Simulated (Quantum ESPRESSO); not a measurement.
**Workfunction calculation of Hf (part 1 of 2)**

- system: Hf (slab, 7 atoms in the cell)
- method: Kohn-Sham DFT of a periodic cell, LDA, GBRV 1.5 LDA, no spin polarisation (Quantum ESPRESSO 7.5)

The structure derives from an entry of the Crystallography Open Database.

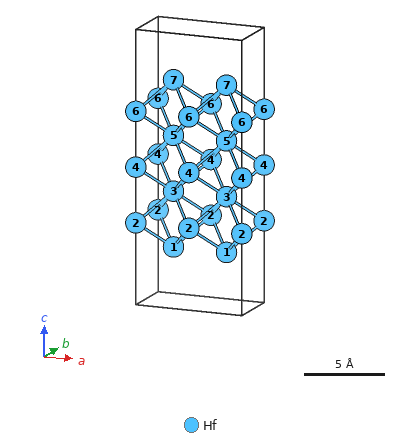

Fig. 1: The input geometry (ball-and-stick view of the 2 × 1 repeat of the cell, with the vacuum cut short, seen slightly off an axis; atoms are numbered from 1 in the order of the input). An atom can appear more than once, as a periodic image. Near neighbours in the periodic cell (some may lie outside the picture): Hf has 4 Hf at 3.13 Å; Hf has 8 Hf at 3.13 Å.

Input file
```
&CONTROL
  calculation = 'scf'
  prefix = 'pwscf'
  outdir = './tmp'
  pseudo_dir = './pseudo'
  tprnfor = .true.
  disk_io = 'low'
/
&SYSTEM
  ibrav = 0
  celldm(1) = 8
  nat = 7
  ntyp = 1
  ecutwfc = 40
  ecutrho = 200
  nbnd = 55
  occupations = 'smearing'
  smearing = 'gaussian'
  degauss = 0.00367493
/
&ELECTRONS
  conv_thr = 7d-09
  electron_maxstep = 150
  mixing_beta = 0.3
  mixing_mode = 'local-TF'
  tqr = .true.
/
ATOMIC_SPECIES
Hf   178.4900 hf_lda_v1.uspp.F.UPF
CELL_PARAMETERS alat
  0.8527389137374   0.0000000000000   0.0000000000000
  0.0000000000000   0.8527389137374   0.0000000000000
  0.0000000000000   0.0000000000000   6.1014532248855
ATOMIC_POSITIONS crystal
Hf     0.5000000000    0.5000000000    0.2903600465
Hf     0.0000000000    0.0000000000    0.3602400310
Hf     0.5000000000    0.5000000000    0.4301200155
Hf     0.0000000000    0.0000000000    0.5000000000
Hf     0.5000000000    0.5000000000    0.5698799845
Hf     0.0000000000    0.0000000000    0.6397599690
Hf     0.5000000000    0.5000000000    0.7096399535
K_POINTS automatic
7 7 1 0 0 0
```

File pp_density.in
```
&INPUTPP
  prefix = 'pwscf'
  outdir = './tmp'
  filplot = 'density.dat'
  plot_num = 0
/
&PLOT
  nfile = 1
  filepp(1) = 'density.dat'
  iflag = 3
  output_format = 6
  fileout = 'density.cube'
/
```

File pp_potential.in
```
&INPUTPP
  prefix = 'pwscf'
  outdir = './tmp'
  filplot = 'potential.dat'
  plot_num = 11
/
&PLOT
  nfile = 1
  filepp(1) = 'potential.dat'
  iflag = 3
  output_format = 6
  fileout = 'potential.cube'
/
```

Run on 2 threads of AMD EPYC (Zen 5), 16 GiB of memory available, shared host.

Launch command:
```bash
OMP_NUM_THREADS=1 mpirun -n 2 pw.x -nk 2 -in pw.in > pw.out
OMP_NUM_THREADS=1 mpirun -n 1 pp.x -in pp_density.in > pp_density.out
OMP_NUM_THREADS=1 mpirun -n 1 pp.x -in pp_potential.in > pp_potential.out
```

What the program printed
```
This program is part of the open-source Quantum ESPRESSO suite
     for quantum simulation of materials; please cite
         "P. Giannozzi et al., J. Phys.:Condens. Matter 21 395502 (2009);
         "P. Giannozzi et al., J. Phys.:Condens. Matter 29 465901 (2017);
         "P. Giannozzi et al., J. Chem. Phys. 152 154105 (2020);
          URL
     in publications or presentations arising from this work. More details at

     Message from routine setup:
     using ibrav=0 with symmetry is DISCOURAGED, use correct ibrav instead

     K-points division:     npool     =       2
     Subspace diagonalization in iterative solution of the eigenvalue problem:
     a serial algorithm will be used

     G-vector sticks info
     --------------------
     sticks:   dense  smooth     PW     G-vecs:    dense   smooth      PW
     Sum         749     593    177               108655    77701   12619

     Using Slab Decomposition

     bravais-lattice index     =            0
     lattice parameter (alat)  =       8.0000  a.u.
     unit-cell volume          =    2271.6186 (a.u.)^3
     number of atoms/cell      =            7
     number of atomic types    =            1
     number of electrons       =        84.00
     number of Kohn-Sham states=           55
     kinetic-energy cutoff     =      40.0000  Ry
     charge density cutoff     =     200.0000  Ry
     scf convergence threshold =      7.0E-09
     mixing beta               =       0.3000
     number of iterations used =            8  local-TF  mixing
     Exchange-correlation= SLA  PZ   NOGX NOGC
                           (   1   1   0   0   0   0   0)

     celldm(1)=   8.000000  celldm(2)=   0.000000  celldm(3)=   0.000000
     celldm(4)=   0.000000  celldm(5)=   0.000000  celldm(6)=   0.000000

     crystal axes: (cart. coord. in units of alat)
               a(1) = (   0.852739   0.000000   0.000000 )
               a(2) = (   0.000000   0.852739   0.000000 )
               a(3) = (   0.000000   0.000000   6.101453 )

     reciprocal axes: (cart. coord. in units 2 pi/alat)
               b(1) = (  1.172692  0.000000  0.000000 )
               b(2) = (  0.000000  1.172692  0.000000 )
               b(3) = (  0.000000  0.000000  0.163895 )

     PseudoPot. # 1 for Hf read from file:
     hf_lda_v1.uspp.F.UPF
     Pseudo is Ultrasoft + core correction, Zval = 12.0
     Generated by new atomic code, or converted to UPF format
     Using radial grid of  921 points,  8 beta functions with:
                l(1) =   0
                l(2) =   0
                l(3) =   0
                l(4) =   1
                l(5) =   1
                l(6) =   2
                l(7) =   2
                l(8) =   3
     Q(r) pseudized with  6 coefficients,  rinner =    1.200   1.200   1.200
                                                       1.200   1.200   1.200
                                                       1.200

     atomic species   valence    mass     pseudopotential
     Hf               12.00   178.49000     Hf( 1.00)

     16 Sym. Ops., with inversion, found

   Cartesian axes

     site n.     atom                  positions (alat units)
         1        Hf     tau(   1) = (   0.4263695   0.4263695   1.7716182  )
         2        Hf     tau(   2) = (   0.0000000   0.0000000   2.1979877  )
         3        Hf     tau(   3) = (   0.4263695   0.4263695   2.6243572  )
         4        Hf     tau(   4) = (   0.0000000   0.0000000   3.0507266  )
         5        Hf     tau(   5) = (   0.4263695   0.4263695   3.4770961  )
         6        Hf     tau(   6) = (   0.0000000   0.0000000   3.9034655  )
         7        Hf     tau(   7) = (   0.4263695   0.4263695   4.3298350  )

     number of k points=    10  Gaussian smearing, width (Ry)=  0.0037
                       cart. coord. in units 2pi/alat
        k(    1) = (   0.0000000   0.0000000   0.0000000), wk =   0.0408163
        k(    2) = (   0.0000000   0.1675274   0.0000000), wk =   0.1632653
        k(    3) = (   0.0000000   0.3350548   0.0000000), wk =   0.1632653
        k(    4) = (   0.0000000   0.5025822   0.0000000), wk =   0.1632653
        k(    5) = (   0.1675274   0.1675274   0.0000000), wk =   0.1632653
        k(    6) = (   0.1675274   0.3350548   0.0000000), wk =   0.3265306
        k(    7) = (   0.1675274   0.5025822   0.0000000), wk =   0.3265306
        k(    8) = (   0.3350548   0.3350548   0.0000000), wk =   0.1632653
        k(    9) = (   0.3350548   0.5025822   0.0000000), wk =   0.3265306
        k(   10) = (   0.5025822   0.5025822   0.0000000), wk =   0.1632653

     Dense  grid:   108655 G-vectors     FFT dimensions: (  32,  32, 225)

     Smooth grid:    77701 G-vectors     FFT dimensions: (  27,  27, 200)
     Real space treatment of Q(r)

     Check: negative core charge=   -0.000020

     Initializing real-space augmentation for DENSE grid
     Message from routine real_space_q:
     integrated real space q too different from target q
     Largest difference:   0.000042 for atom type # 1

     Initial potential from superposition of free atoms

     starting charge      70.0000, renormalised to      84.0000

     negative rho (up, down):  9.006E-01 0.000E+00
     Starting wfcs are   91 randomized atomic wfcs

     Self-consistent Calculation

     iteration #  1     ecut=    40.00 Ry     beta= 0.30
     Davidson diagonalization with overlap
     ethr =  1.00E-02,  avg # of iterations =  7.9

     negative rho (up, down):  8.397E-01 0.000E+00

     total energy              =   -1112.73633536 Ry
     estimated scf accuracy    <     108.32809918 Ry

     iteration #  2     ecut=    40.00 Ry     beta= 0.30
     Davidson diagonalization with overlap
     ethr =  1.00E-02,  avg # of iterations =  2.4

     negative rho (up, down):  7.448E-01 0.000E+00

     total energy              =   -1113.65600104 Ry
     estimated scf accuracy    <      12.59794079 Ry

     iteration #  3     ecut=    40.00 Ry     beta= 0.30
     Davidson diagonalization with overlap
     ethr =  1.00E-02,  avg # of iterations =  1.3

     negative rho (up, down):  6.229E-01 0.000E+00

     total energy              =   -1108.12239117 Ry
     estimated scf accuracy    <       7.96656888 Ry

     iteration #  4     ecut=    40.00 Ry     beta= 0.30
     Davidson diagonalization with overlap
     ethr =  9.48E-03,  avg # of iterations =  2.0

     negative rho (up, down):  6.159E-01 0.000E+00

     total energy              =   -1109.69543218 Ry
     estimated scf accuracy    <       1.22342365 Ry

     iteration #  5     ecut=    40.00 Ry     beta= 0.30
     Davidson diagonalization with overlap
     ethr =  1.46E-03,  avg # of iterations =  6.5

     negative rho (up, down):  7.250E-01 0.000E+00

     total energy              =   -1109.65788309 Ry
     estimated scf accuracy    <       1.95599426 Ry

     iteration #  6     ecut=    40.00 Ry     beta= 0.30
     Davidson diagonalization with overlap
     ethr =  1.46E-03,  avg # of iterations =  2.8

     negative rho (up, down):  7.413E-01 0.000E+00

     total energy              =   -1109.67147328 Ry
     estimated scf accuracy    <       0.12043814 Ry

     iteration #  7     ecut=    40.00 Ry     beta= 0.30
     Davidson diagonalization with overlap
     c_bands:  1 eigenvalues not converged
     ethr =  1.43E-04,  avg # of iterations = 14.4

     negative rho (up, down):  7.712E-01 0.000E+00

     total energy              =   -1109.66763242 Ry
     estimated scf accuracy    <       0.04257416 Ry

     iteration #  8     ecut=    40.00 Ry     beta= 0.30
     Davidson diagonalization with overlap
     ethr =  5.07E-05,  avg # of iterations =  2.9

     negative rho (up, down):  7.871E-01 0.000E+00

     total energy              =   -1109.66795114 Ry
     estimated scf accuracy    <       0.01515487 Ry

     iteration #  9     ecut=    40.00 Ry     beta= 0.30
     Davidson diagonalization with overlap
     ethr =  1.80E-05,  avg # of iterations =  4.6

     negative rho (up, down):  7.872E-01 0.000E+00

     total energy              =   -1109.66720949 Ry
     estimated scf accuracy    <       0.00963045 Ry

     iteration # 10     ecut=    40.00 Ry     beta= 0.30
     Davidson diagonalization with overlap
     ethr =  1.15E-05,  avg # of iterations =  1.8

     negative rho (up, down):  7.801E-01 0.000E+00

     total energy              =   -1109.66418992 Ry
     estimated scf accuracy    <       0.00726816 Ry

     iteration # 11     ecut=    40.00 Ry     beta= 0.30
     Davidson diagonalization with overlap
     c_bands:  1 eigenvalues not converged
     ethr =  8.65E-06,  avg # of iterations =  6.2

     negative rho (up, down):  7.730E-01 0.000E+00

     total energy              =   -1109.66432335 Ry
     estimated scf accuracy    <       0.00459180 Ry

     iteration # 12     ecut=    40.00 Ry     beta= 0.30
     Davidson diagonalization with overlap
     ethr =  5.47E-06,  avg # of iterations =  5.8

     negative rho (up, down):  7.759E-01 0.000E+00

     total energy              =   -1109.66456920 Ry
     estimated scf accuracy    <       0.00029771 Ry

     iteration # 13     ecut=    40.00 Ry     beta= 0.30
     Davidson diagonalization with overlap
     ethr =  3.54E-07,  avg # of iterations =  7.6

     negative rho (up, down):  7.763E-01 0.000E+00

     total energy              =   -1109.66456118 Ry
     estimated scf accuracy    <       0.00024669 Ry

     iteration # 14     ecut=    40.00 Ry     beta= 0.30
     Davidson diagonalization with overlap
     ethr =  2.94E-07,  avg # of iterations =  2.3

     negative rho (up, down):  7.767E-01 0.000E+00

     total energy              =   -1109.66456386 Ry
     estimated scf accuracy    <       0.00009854 Ry

     iteration # 15     ecut=    40.00 Ry     beta= 0.30
     Davidson diagonalization with overlap
     ethr =  1.17E-07,  avg # of iterations =  2.0

     negative rho (up, down):  7.762E-01 0.000E+00

     total energy              =   -1109.66457256 Ry
     estimated scf accuracy    <       0.00000758 Ry

     iteration # 16     ecut=    40.00 Ry     beta= 0.30
     Davidson diagonalization with overlap
     ethr =  9.03E-09,  avg # of iterations =  4.3

     negative rho (up, down):  7.768E-01 0.000E+00

     total energy              =   -1109.66457373 Ry
     estimated scf accuracy    <       0.00000253 Ry

     iteration # 17     ecut=    40.00 Ry     beta= 0.30
     Davidson diagonalization with overlap
     ethr =  3.01E-09,  avg # of iterations =  3.4

     negative rho (up, down):  7.768E-01 0.000E+00

     total energy              =   -1109.66457413 Ry
     estimated scf accuracy    <       0.00000021 Ry

     iteration # 18     ecut=    40.00 Ry     beta= 0.30
     Davidson diagonalization with overlap
     ethr =  2.52E-10,  avg # of iterations =  4.0

     negative rho (up, down):  7.767E-01 0.000E+00

     total energy              =   -1109.66457421 Ry
     estimated scf accuracy    <       0.00000011 Ry

     iteration # 19     ecut=    40.00 Ry     beta= 0.30
     Davidson diagonalization with overlap
     ethr =  1.32E-10,  avg # of iterations =  3.3

     negative rho (up, down):  7.766E-01 0.000E+00

     total energy              =   -1109.66457423 Ry
     estimated scf accuracy    <       0.00000014 Ry

     iteration # 20     ecut=    40.00 Ry     beta= 0.30
     Davidson diagonalization with overlap
     ethr =  1.32E-10,  avg # of iterations =  1.7
```

The Quantum ESPRESSO run behind this took 57 s of wall time on 2 MPI ranks of AMD EPYC 9R45 (Zen 5). The machine was shared with other jobs.
